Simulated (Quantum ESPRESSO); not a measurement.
# Structure of ZnS₂

ZnS₂, cubic, space group Pa3̄ (No. 205); a = 5.831 Å. The picture shows the structure after relaxing cell and atoms with PBEsol with D3(BJ) dispersion in Quantum ESPRESSO.

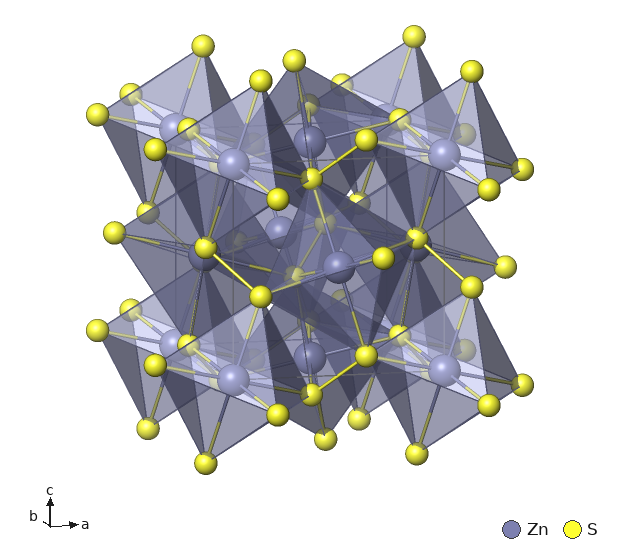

The Zn atoms sit inside the shaded polyhedra. The frame is the conventional cell. Atoms beyond the cell are drawn where they complete the neighbours of those inside.

Around each Zn lie six S, at the corners of an octahedron, 2.47 Å away. The ZnS₆ octahedra share corners with one another. Each S is bound to one S and three Zn. The bonds link all atoms into one three-dimensional net.

With 4 formula units in a cell of 198.2 Å³ the density is 4.34 g/cm³. Whether ZnS₂ takes this structure at room conditions isn't tested here.

The run (Quantum ESPRESSO's pw.x, cell relaxation, PBEsol+D3(BJ), ZnS2, 12 atoms, k-mesh 4×4×4, cutoff 612.3 eV) took 4.9 min on 4 MPI ranks of Arm Neoverse V1, shared host.

[This study's Quantum ESPRESSO runs used version 7.5.]
